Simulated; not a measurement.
## Charge state −1 of Se_S in ZnS (F-43m)

Wanted: the geometry of Se_S at charge −1 in ZnS (F-43m), and the states that it brings. We take a cell of 54 host atoms with 1 S taken out and 1 Se put in.

Calculated with an electronic-structure code; plane-wave PAW DFT, r2SCAN; relaxation and single points of a defect supercell at fixed charge in a uniform background.

## 1. Starting point

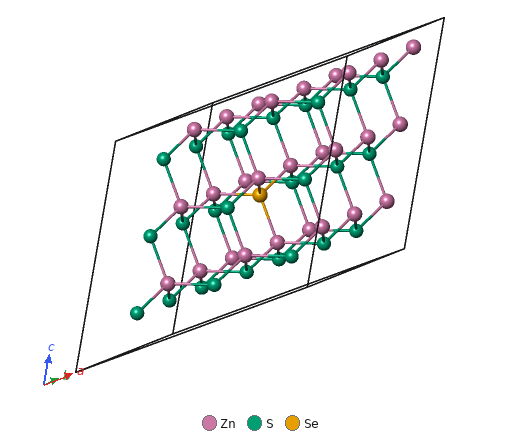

Start, viewed slightly off an axis; zinc pink, sulfur teal, selenium orange.

The cell holds 54 atoms: 27 Zn, 26 S and 1 Se. Cell: a = 11.435 Å, b = 11.435 Å, c = 11.435 Å, α = 60.0°, β = 60.0°, γ = 60.0°. It derives from ZnS (space group F-43m). Nearest the centre at fractional (0.250, 0.583, 0.583): Se10 at 0.00 Å, Zn35 at 2.33 Å, Zn17 at 2.33 Å, Zn33 at 2.33 Å, Zn29 at 2.33 Å, S16 at 3.81 Å, S12 at 3.81 Å, S52 at 3.81 Å. The cell carries charge −1.

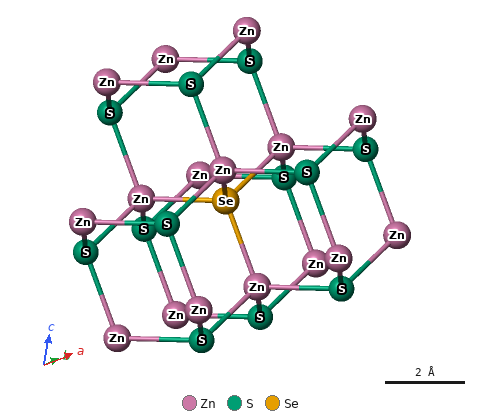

The atoms within 5 Å of the centre.

Known beforehand: the electronic dielectric constant, 6.09, and the static one, 9.21, computed on the host (DFPT, PBEsol, on the r2SCAN cell), and a cell off the functional's own equilibrium shifts the ionic part.

The cell's shortest repeat is 11.4 Å.

The total moment is held at 1 μB.

## 2. Relaxation, r2SCAN

Each atom starts 0.05 Å or so off its site in a random direction: a symmetric start keeps its symmetry, and would miss off-centre moves and Jahn–Teller distortions. Forces are taken at one point at (¼, ¼, ¼). The cell holds 1 electron more than the neutral one, with a uniform background that keeps it neutral on the whole. The electron count is odd, so at least one spin is unpaired; this run locks the moment at 1 μB.

The input, qm1_M1.relax/input.yaml:

```yaml
crystal:
  lattice:
    - [0.0, 8.08548368, 8.08548368]
    - [8.08548368, 0.0, 8.08548368]
    - [8.08548368, 8.08548368, 0.0]
  atoms:
    - { symbol: Zn, position: [0.0, 0.0, 0.0] }
    - { symbol: S, position: [0.25, 0.25, 0.25] }
    - { symbol: Zn, position: [0.0, 0.0, 0.33333333] }
    - { symbol: S, position: [0.25, 0.25, 0.58333333] }
    - { symbol: Zn, position: [0.0, 0.0, 0.66666667] }
    - { symbol: S, position: [0.25, 0.25, 0.91666667] }
    - { symbol: Zn, position: [0.0, 0.33333333, 0.0] }
    - { symbol: S, position: [0.25, 0.58333333, 0.25] }
    - { symbol: Zn, position: [0.0, 0.33333333, 0.33333333] }
    - { symbol: Se, position: [0.25, 0.58333333, 0.58333333] }
    - { symbol: Zn, position: [0.0, 0.33333333, 0.66666667] }
    - { symbol: S, position: [0.25, 0.58333333, 0.91666667] }
    - { symbol: Zn, position: [0.0, 0.66666667, 0.0] }
    - { symbol: S, position: [0.25, 0.91666667, 0.25] }
    - { symbol: Zn, position: [0.0, 0.66666667, 0.33333333] }
    - { symbol: S, position: [0.25, 0.91666667, 0.58333333] }
    - { symbol: Zn, position: [0.0, 0.66666667, 0.66666667] }
    - { symbol: S, position: [0.25, 0.91666667, 0.91666667] }
    - { symbol: Zn, position: [0.33333333, 0.0, 0.0] }
    - { symbol: S, position: [0.58333333, 0.25, 0.25] }
    - { symbol: Zn, position: [0.33333333, 0.0, 0.33333333] }
    - { symbol: S, position: [0.58333333, 0.25, 0.58333333] }
    - { symbol: Zn, position: [0.33333333, 0.0, 0.66666667] }
    - { symbol: S, position: [0.58333333, 0.25, 0.91666667] }
    - { symbol: Zn, position: [0.33333333, 0.33333333, 0.0] }
    - { symbol: S, position: [0.58333333, 0.58333333, 0.25] }
    - { symbol: Zn, position: [0.33333333, 0.33333333, 0.33333333] }
    - { symbol: S, position: [0.58333333, 0.58333333, 0.58333333] }
    - { symbol: Zn, position: [0.33333333, 0.33333333, 0.66666667] }
    - { symbol: S, position: [0.58333333, 0.58333333, 0.91666667] }
    - { symbol: Zn, position: [0.33333333, 0.66666667, 0.0] }
    - { symbol: S, position: [0.58333333, 0.91666667, 0.25] }
    - { symbol: Zn, position: [0.33333333, 0.66666667, 0.33333333] }
    - { symbol: S, position: [0.58333333, 0.91666667, 0.58333333] }
    - { symbol: Zn, position: [0.33333333, 0.66666667, 0.66666667] }
    - { symbol: S, position: [0.58333333, 0.91666667, 0.91666667] }
    - { symbol: Zn, position: [0.66666667, 0.0, 0.0] }
    - { symbol: S, position: [0.91666667, 0.25, 0.25] }
    - { symbol: Zn, position: [0.66666667, 0.0, 0.33333333] }
    - { symbol: S, position: [0.91666667, 0.25, 0.58333333] }
    - { symbol: Zn, position: [0.66666667, 0.0, 0.66666667] }
    - { symbol: S, position: [0.91666667, 0.25, 0.91666667] }
    - { symbol: Zn, position: [0.66666667, 0.33333333, 0.0] }
    - { symbol: S, position: [0.91666667, 0.58333333, 0.25] }
    - { symbol: Zn, position: [0.66666667, 0.33333333, 0.33333333] }
    - { symbol: S, position: [0.91666667, 0.58333333, 0.58333333] }
    - { symbol: Zn, position: [0.66666667, 0.33333333, 0.66666667] }
    - { symbol: S, position: [0.91666667, 0.58333333, 0.91666667] }
    - { symbol: Zn, position: [0.66666667, 0.66666667, 0.0] }
    - { symbol: S, position: [0.91666667, 0.91666667, 0.25] }
    - { symbol: Zn, position: [0.66666667, 0.66666667, 0.33333333] }
    - { symbol: S, position: [0.91666667, 0.91666667, 0.58333333] }
    - { symbol: Zn, position: [0.66666667, 0.66666667, 0.66666667] }
    - { symbol: S, position: [0.91666667, 0.91666667, 0.91666667] }
  host:
    repeats: [3, 3, 3]
    atoms:
      - { symbol: Zn, position: [0.0, 0.0, 0.0] }
      - { symbol: S, position: [0.75, 0.75, 0.75] }
total_charge: -1
basis:
  ecutwfc: 500
  xc_grid: 2
hamiltonian:
  xc: r2scan
  pseudopotentials: { kind: paw, paw: { folder: soft_1 } }
kpoints:
  mp_grid: { grid: [1, 1, 1], shift: [0.25, 0.25, 0.25] }
magnetization:
  spin_polarized: true
  initial_magnetization: 1
  spin_locking: { lock_magnetization: hard }
scf:
  occupations: { method: fixed }
  max_iter: 100
output:
  forces: true
  charged_corrections:
    epsilon: 6.09
    static_epsilon: 9.21
    defect_position: [0.25, 0.583333, 0.583333]
relax:
  f_tol: 0.02
  max_steps: 80
  random_displacement: { amplitude: 0.05, seed: 9843 }
checkpoint:
  write: "../qm1_M1.relax.run"
  compress: false
  write_wavefunctions: true
  write_every: 100000
```

Run with:

```
> dft run input.yaml --threads 4 --pin off --max-ram 15073MiB --backend cpu --events-out ev --progress --plain --runs-dir out
```

Numbers of over 12 decimals in the logs are rounded to 6 here.

Log:

```text
[... repeated set-up lines and file paths are left out, and long positions are rounded to six places ...]
Warning: This run holds its total moment fixed (magnetization.spin_locking.lock_magnetization: hard) and mixes its density by anderson or broyden (scf.mixing.algorithm, typed or taken by auto). [...]
Engine: dft, aarch64-unknown-linux-gnu
Pseudopotentials: kind: paw
Pseudopotential: Zn, paw, valence charge 12, recommended cutoff 500 eV (meta_gga), soft_1/Zn.paw
Pseudopotential: S, paw, valence charge 6, recommended cutoff 500 eV (meta_gga), soft_1/S.paw
Pseudopotential: Se, paw, valence charge 16, recommended cutoff 500 eV (meta_gga), soft_1/Se.paw
Functional definition: r2SCAN
  parameter k0 = 0.174
  parameter k1 = 0.065
  parameter a1 = 4.9479
  exchange = r2scan_x(k0 = k0, k1 = k1, a1 = a1)
  correlation = r2scan_c
Crystal: 54 atoms, lattice volume = 1057.178 Å³
Basis set: ecut = 500 eV, 26813 PW (Γ), exchange–correlation on 180×180×180 points (8 copies of the dense FFT grid, shifted against one another)
Bands: 303, of which v1, the nominal top of the filled ones, is band 249 counted from 1 (248 counted from 0)
Symmetry: 1 space group operations
k-points: 1
Non-local potential: Zn, projectors of the file, l = 0: 2, l = 1: 2, l = 2: 3, l = 3: 1
Non-local potential: S, projectors of the file, l = 0: 2, l = 1: 2, l = 2: 1
Non-local potential: Se, projectors of the file, l = 0: 2, l = 1: 2, l = 2: 3, l = 3: 1
PAW form: soft (Blöchl's): semilocal exchange-correlation on the pseudo side does not see the compensation charge
PAW frozen core: Zn, regenerated for the run's functional (the file was generated under x = pbe(κ = 0.804, μ = 0.219515), c = pbe(β = 0.066725))
PAW frozen core: S, regenerated for the run's functional (the file was generated under x = pbe(κ = 0.804, μ = 0.219515), c = pbe(β = 0.066725))
PAW frozen core: Se, regenerated for the run's functional (the file was generated under x = pbe(κ = 0.804, μ = 0.219515), c = pbe(β = 0.066725))
PAW one-centre angular grid: Zn, 590 points (default); XC on 160 Gauss nodes
PAW one-centre angular grid: S, 302 points (default); XC on 160 Gauss nodes
PAW one-centre angular grid: Se, 590 points (default); XC on 160 Gauss nodes
Initial density: superposition of atomic densities (chi_scale 0.1, normalization cell, long waves kept (reshape's long-wave potential 0.09 eV rms))
Starting moments: Σ|m| = 1 μB on 54 of 54 sites
Initial wavefunctions: pseudopotential atomic-orbital guess
Functional: x = r2scan, c = r2scan; τ floored in thin density (d = 2e-4 eV/Å³)
iter 1 solved again at ethr=2.98e-3 eV; its pass at ethr=3.10e-3 eV (dr2=1.48e1 eV) is discarded
SCF iter   1: F=—  HF=-118863.890389 eV  |F-HF|=—  |Δ(HF+E_count)|=         —  Δρ=2.48e-2 (↑2.28e-2 ↓2.48e-2)  dr2=1.49e1  dr2_τ=1.12e-1  dr2_m=1.69e-2  M=1.000 μB ∫|m|=1.001 μB  β_m=1.20  ethr=2.98e-3  ⟨swp⟩=1.0  Hψ=2880  notcnv=0  defer=98
preconditioner: auto → Resta (q_TF=auto, 2.406 Å⁻¹)  ε∞=5.5  [insulator: Δε(μ)=0.734 eV  Ē_g=11.875 eV  n_scr=258 (ndim 8)  ℏωp=25.2 eV  f_vac=0.000  ε∞_Penn≈5.5]
spin=Collinear: Resta preconditioning applied to the charge; magnetization (m = ρ↑ − ρ↓) channel mixes plain (no charge-response kernel on spin).
SCF iter   2: F=—  HF=-118863.113866 eV  |F-HF|=—  |Δ(HF+E_count)|=   7.77e-1  Δρ=1.47e-2 (↑1.47e-2 ↓1.46e-2)  dr2=6.46e0  dr2_τ=1.03e-2  dr2_m=1.97e-4  M=1.000 μB ∫|m|=1.031 μB  β_m=1.20  ethr=2.98e-3  ⟨swp⟩=3.0  Hψ=947  notcnv=0  defer=104  κ⁻¹=1.0e0(r=1)
SCF iter   3: F=—  HF=-118862.893689 eV  |F-HF|=—  |Δ(HF+E_count)|=   2.20e-1  Δρ=5.31e-3 (↑5.31e-3 ↓5.28e-3)  dr2=1.03e0  dr2_τ=2.78e-3  dr2_m=1.05e-3  M=1.000 μB ∫|m|=1.063 μB  β_m=1.20  ethr=1.30e-3  ⟨swp⟩=3.0  Hψ=1170  notcnv=0  defer=104  κ⁻¹=4.1e-2(r=2)
SCF iter   4: F=—  HF=-118862.880431 eV  |F-HF|=—  |Δ(HF+E_count)|=   1.33e-2  Δρ=2.03e-3 (↑1.81e-3 ↓2.03e-3)  dr2=1.23e-1  dr2_τ=7.42e-4  dr2_m=9.99e-4  M=1.000 μB ∫|m|=1.075 μB  β_m=1.20  ethr=2.06e-4  ⟨swp⟩=3.0  Hψ=1011  notcnv=0  defer=105  κ⁻¹=8.7e-3(r=3)
SCF iter   5: F=—  HF=-118862.908559 eV  |F-HF|=—  |Δ(HF+E_count)|=   2.81e-2  Δρ=1.26e-3 (↑1.26e-3 ↓1.18e-3)  dr2=5.05e-2  dr2_τ=2.04e-4  dr2_m=1.33e-4  M=1.000 μB ∫|m|=1.076 μB  β_m=1.20  ethr=2.47e-5  ⟨swp⟩=2.0  Hψ=510  notcnv=0  defer=105  κ⁻¹=2.4e-3(r=4)
SCF iter   6: F=—  HF=-118862.917884 eV  |F-HF|=—  |Δ(HF+E_count)|=   9.32e-3  Δρ=4.18e-4 (↑3.48e-4 ↓4.18e-4)  dr2=4.09e-3  dr2_τ=3.91e-5  dr2_m=6.77e-5  M=1.000 μB ∫|m|=1.077 μB  β_m=1.20  ethr=1.02e-5  ⟨swp⟩=2.0  Hψ=997  notcnv=0  defer=105  κ⁻¹=2.9e-4(r=5)
SCF iter   7: F=—  HF=-118862.918413 eV  |F-HF|=—  |Δ(HF+E_count)|=   5.29e-4  Δρ=3.01e-4 (↑3.01e-4 ↓2.93e-4)  dr2=2.30e-3  dr2_τ=1.61e-5  dr2_m=1.75e-6  M=1.000 μB ∫|m|=1.076 μB  β_m=1.20  ethr=8.22e-7  ⟨swp⟩=2.0  Hψ=616  notcnv=0  defer=105  κ⁻¹=3.6e-5(r=6)
SCF iter   8: F=—  HF=-118862.919270 eV  |F-HF|=—  |Δ(HF+E_count)|=   8.57e-4  Δρ=9.27e-5 (↑9.27e-5 ↓9.05e-5)  dr2=2.18e-4  dr2_τ=1.65e-6  dr2_m=5.43e-7  M=1.000 μB ∫|m|=1.075 μB  β_m=1.20  ethr=4.63e-7  ⟨swp⟩=2.0  Hψ=1010  notcnv=0  defer=105  κ⁻¹=3.9e-6(r=7)
SCF iter   9: F=—  HF=-118862.919320 eV  |F-HF|=—  |Δ(HF+E_count)|=   4.96e-5  Δρ=8.77e-5 (↑8.77e-5 ↓8.65e-5)  dr2=1.67e-4  dr2_τ=8.83e-7  dr2_m=9.17e-8  M=1.000 μB ∫|m|=1.075 μB  β_m=1.20  ethr=4.38e-8  ⟨swp⟩=2.5  Hψ=1001  notcnv=0  defer=105  κ⁻¹=9.3e-7(r=8)
SCF iter  10: F=—  HF=-118862.919263 eV  |F-HF|=—  |Δ(HF+E_count)|=   5.72e-5  Δρ=3.60e-5 (↑3.60e-5 ↓3.56e-5)  dr2=3.81e-5  dr2_τ=2.45e-7  dr2_m=9.40e-8  M=1.000 μB ∫|m|=1.075 μB  β_m=1.20  ethr=3.37e-8  ⟨swp⟩=2.0  Hψ=760  notcnv=0  defer=105  κ⁻¹=6.8e-7(r=8)
SCF iter  11: F=-118862.919222 eV  HF=-118862.919223 eV  |F-HF|=7.42e-7  |Δ(HF+E_count)|=   3.94e-5  Δρ=1.11e-5 (↑1.10e-5 ↓1.11e-5)  dr2=3.24e-6  dr2_τ=1.96e-8  dr2_m=3.43e-8  M=1.000 μB ∫|m|=1.075 μB  ethr=2.01e-9  ⟨swp⟩=4.0  Hψ=2041  notcnv=0
SCF 1 converged in 11 iterations: F = -118862.919222 eV  dr2 = 3.24e-6
  greatest PAW one-centre occupation: 1.000 electrons in one spin orbital (limit 2), on the Se atom at site 9 (counted from 0), in its partial waves of l = 2
relax step   1: F+E_penalty+E_count = -118862.91922236 eV  Δ(F+E_penalty+E_count) = +0.000e0 eV  max|allowed force component| = 8.006e-1 eV/Å  Δτ_max = 0.0000 Å  (11 SCF iters, dr2 threshold 1.00e-5 eV, accepted)
[... the SCF cycles and remarks between the steps are left out from here to the last step ...]
relax step   2: F+E_penalty+E_count = -118863.47214537 eV  Δ(F+E_penalty+E_count) = -5.529e-1 eV  max|allowed force component| = 3.582e-1 eV/Å  Δτ_max = 0.0676 Å  (7 SCF iters, dr2 threshold 4.01e-5 eV, accepted)
relax step   3: F+E_penalty+E_count = -118863.65935702 eV  Δ(F+E_penalty+E_count) = -1.872e-1 eV  max|allowed force component| = 5.069e-2 eV/Å  Δτ_max = 0.0704 Å  (9 SCF iters, dr2 threshold 8.02e-6 eV, accepted)
relax step   4: F+E_penalty+E_count = -118863.66057734 eV  Δ(F+E_penalty+E_count) = -1.220e-3 eV  max|allowed force component| = 3.104e-2 eV/Å  Δτ_max = 0.0205 Å  (9 SCF iters, accepted)
relax step   5: F+E_penalty+E_count = -118863.66147682 eV  Δ(F+E_penalty+E_count) = -8.995e-4 eV  max|allowed force component| = 3.541e-2 eV/Å  Δτ_max = 0.0077 Å  (8 SCF iters, accepted)
relax step   6: F+E_penalty+E_count = -118863.66225812 eV  Δ(F+E_penalty+E_count) = -7.813e-4 eV  max|allowed force component| = 3.815e-3 eV/Å  Δτ_max = 0.0030 Å  (6 SCF iters, dr2 threshold 4.70e-7 eV, accepted)
iter 1 solved again at ethr=2.13e-11 eV; its pass at ethr=3.10e-3 eV (dr2=1.06e-7 eV) is discarded
SCF iter   1: F=—  HF=-118863.662258 eV  |F-HF|=—  |Δ(HF+E_count)|=         —  Δρ=1.61e-6 (↑1.37e-6 ↓1.61e-6)  dr2=1.06e-7  dr2_τ=5.05e-10  dr2_m=1.99e-9  M=1.000 μB ∫|m|=1.074 μB  β_m=1.20  ethr=2.13e-11  ⟨swp⟩=1.0  Hψ=1556  notcnv=0  defer=98
SCF iter   2: F=-118863.662258 eV  HF=-118863.662258 eV  |F-HF|=4.23e-8  |Δ(HF+E_count)|=   3.95e-8  Δρ=1.14e-6 (↑1.14e-6 ↓1.09e-6)  dr2=6.32e-8  dr2_τ=1.46e-10  dr2_m=8.01e-11  M=1.000 μB ∫|m|=1.074 μB  ethr=2.01e-11  ⟨swp⟩=2.0  Hψ=2097  notcnv=0
SCF 7 converged in 2 iterations: F = -118863.662258 eV  dr2 = 6.32e-8
relax step   7: F+E_penalty+E_count = -118863.66225814 eV  Δ(F+E_penalty+E_count) = -1.928e-8 eV  max|allowed force component| = 3.841e-3 eV/Å  Δτ_max = 0.0000 Å  (2 SCF iters, accepted)
NSCF: frozen V_eff on 1 k-points
the band table was solved once a step of the walk had ended and its energy, with any forces and stress, was formed, with the checks that follow a solve (2670 applications of the Hamiltonian). They found nothing against the state; [...]
iter 1 solved again at ethr=1.27e-11 eV; its pass at ethr=3.10e-3 eV (dr2=6.32e-8 eV) is discarded
SCF iter   1: F=—  HF=-118863.662258 eV  |F-HF|=—  |Δ(HF+E_count)|=         —  Δρ=1.14e-6 (↑1.14e-6 ↓1.09e-6)  dr2=6.31e-8  dr2_τ=1.47e-10  dr2_m=8.02e-11  M=1.000 μB ∫|m|=1.074 μB  β_m=1.20  ethr=1.27e-11  ⟨swp⟩=1.0  Hψ=1686  notcnv=0
SCF iter   2: F=-118863.662258 eV  HF=-118863.662258 eV  |F-HF|=2.74e-8  |Δ(HF+E_count)|=   2.43e-8  Δρ=8.97e-7 (↑8.88e-7 ↓8.97e-7)  dr2=3.92e-8  dr2_τ=9.11e-11  dr2_m=3.17e-12  M=1.000 μB ∫|m|=1.074 μB  ethr=1.27e-11  ⟨swp⟩=3.0  Hψ=1574  notcnv=0
SCF 8 converged in 2 iterations: F = -118863.662258 eV  dr2 = 3.92e-8
NSCF: frozen V_eff on 1 k-points
the band table was solved once a step of the walk had ended and its energy, with any forces and stress, was formed, with the checks that follow a solve (1825 applications of the Hamiltonian). They found nothing against the state; [...]
SCF converged after 2 iterations
Stability not checked: this state was not tested for a lower state beside it, because the mixer in use, unlike msr1, does not test its closes by its own steps (another_mixer; see scf.mixing.algorithm and scf.lower_state_search)
Magnetization: 1.0000 μB (249.0000 up, 248.0000 down)
Absolute magnetization: 1.0875 μB (∫|ρ↑−ρ↓|, with the PAW one-centre terms)
Spin contamination: 0.0003 ħ² per cell (⟨S²⟩ above its minimum at these occupations)
Per-site moments (μB) at R_I (Å): [(0.00739459, 0.959767), (0.013014, 0.959211), (0.00701917, 0.958932), [... 51 left out ...]
Free energy (F): -118863.662258 eV
Harris-Foulkes:  -118863.662258 eV  (|F-HF|=2.74e-8)
Internal energy: -118863.662258 eV  (E = F + TS)
E sigma→0 (E₀):  -118863.662258 eV
Fermi energy:    8.794516 (↑ 8.794516, ↓ 5.678000) eV
--- Per-component energies (eV) ---
  E_band       = -402.723722
  E_kinetic    = 6834.433033
  E_local      = -64243.709329  (includes V_loc(G=0)·N_el)
  E_nonlocal   = 22859.288012
  E_hartree    = 25014.450691
  E_xc         = -4166.954277
  E_vxc        = -3820.122567  (∫ρ·V_xc dr)
  E_paw        = -69928.027483  (= ΣΔE_a)
  E_vpaw       = -12247.234648  (= ΣTr[D̂ρ^β])
  E_aug_tail   = 0.001860  (compensation charges beyond the density's cutoff)
  E_vtau       = 185.717941  (kinetic-family band-sum trace: ∫τ·v_τ [+ j·A + Jᵃ·Aᵃ] dr)
  E_ewald      = -35223.595414
  E_core_change = -9.549350  (= ΣΔE_core)
  E_smearing   = -0.000000  (= −TS)
  E_closure    = 0.000000  (closes the sum)
  E_deformation_potential = -12.001078  (in the stress; not in F)
  Σ components = -118863.662258   (vs F -118863.662258, Δ=0.00e0)
--- Forces (eV/Å), atoms counted from 1 ---
  atom   1  Zn    -0.00007352    -0.00048758     0.00012771
  atom   2  S     -0.00051627    -0.00072162    -0.00059310
  [... 3 atoms left out ...]
  atom   6  S     -0.00004240     0.00385057    -0.00375988
  [... 3 atoms left out ...]
  atom  10  Se    -0.00231199    -0.00177996    -0.00096557
  [... 1 atom left out ...]
  atom  12  S     -0.00024821    -0.00018799     0.00058977
  [... 3 atoms left out ...]
  atom  16  S      0.00015944     0.00108828    -0.00086114
  atom  17  Zn    -0.00057697     0.00032783     0.00022022
  [... 11 atoms left out ...]
  atom  29  Zn     0.00051279    -0.00288064    -0.00069081
  [... 3 atoms left out ...]
  atom  33  Zn     0.00004152    -0.00000135    -0.00274461
  [... 1 atom left out ...]
  atom  35  Zn     0.00132078     0.00108614     0.00120280
  [... 12 atoms left out ...]
  atom  48  S      0.00090744    -0.00174632    -0.00068070
  [... 3 atoms left out ...]
  atom  52  S      0.00092010     0.00002483    -0.00206478
  [... 2 atoms left out ...]
  max |Σ_I F_I| component: 3.56e-4 eV/Å
--- Charged-cell corrections in eV (Makov–Payne, q = -1.000 e, ε = 9.210) ---
  F (periodic)     = -118863.662258  (uncorrected; the corrections below are reported, never added to it)
  E_corr1          = +0.221642  (monopole, q²α_M/2εL)
  F Makov-Payne    = -118863.440616  (F + E_corr1; no measured alignment; for a localised charge, not one spread in a band: unchecked)
  no potential alignment in this run, which stands beside a crystal: run the host's input off dft write-host-input, and read the two finished runs by dft place-levels (neither reads a slab, a wire or a sheet, whose cell leaves a vacuum)
--- Band table (eV) ---
  k-point 0 ↑: bands = ["-41.3981", "-41.3905", "-41.3905", "-41.3791", [... 295 left out ...] "12.9474", "12.9475", "12.9615", "13.0654"]
  k-point 0 ↓: bands = ["-41.3942", "-41.3870", "-41.3869", "-41.3765", [... 295 left out ...] "12.9811", "12.9813", "12.9956", "13.0943"]
--- Relaxed structure (7 steps of the walk, 7 accepted, 0 SCFs on fresh bases) ---
  F+E_penalty+E_count = -118863.66225814 eV   max|allowed force component| = 3.841e-3 eV/Å
  atoms:
    - { symbol: Zn, position: [-0.000761, 2.7487450636568564e-5, 0.000214] }
    - { symbol: S, position: [0.249365, 0.250325, 0.250483] }
    [... 3 atoms left out ...]
    - { symbol: S, position: [0.249208, 0.249150, 0.918780] }
    [... 3 atoms left out ...]
    - { symbol: Se, position: [0.249365, 0.583668, 0.583797] }
    [... 1 atom left out ...]
    - { symbol: S, position: [0.249200, 0.583463, 0.918787] }
    [... 3 atoms left out ...]
    - { symbol: S, position: [0.249208, 0.918644, 0.583601] }
    - { symbol: Zn, position: [-0.009901, 0.669691, 0.669814] }
    [... 11 atoms left out ...]
    - { symbol: Zn, position: [0.335460, 0.324411, 0.669807] }
    [... 3 atoms left out ...]
    - { symbol: Zn, position: [0.335447, 0.669692, 0.324531] }
    [... 1 atom left out ...]
    - { symbol: Zn, position: [0.335506, 0.669745, 0.669892] }
    [... 12 atoms left out ...]
    - { symbol: S, position: [0.914840, 0.583451, 0.918829] }
    [... 3 atoms left out ...]
    - { symbol: S, position: [0.914837, 0.918705, 0.583588] }
    [... 2 atoms left out ...]
```

It took 7.2 min on 4 threads of Arm Neoverse V1, shared host; peak memory 5 GiB; 29 min of CPU time.

(Continued in part 2 of 2.)

[Logs are printed without paths, hosts, clocks, repeated set-up lines and the standing remarks that a program may print on its own settings, such as how far it seeks lower states.]

[Hosts, paths, dates, database ids (printed as entryN), source tags and the programs' standing remarks are cut or masked in the printed files.]

[A defect's name tells the site on which it was built; relaxed atoms can leave that site.]

[For some hosts the program warned that the k-mesh of the response run may be too coarse for force constants and the static dielectric constant; such warnings are not shown here.]
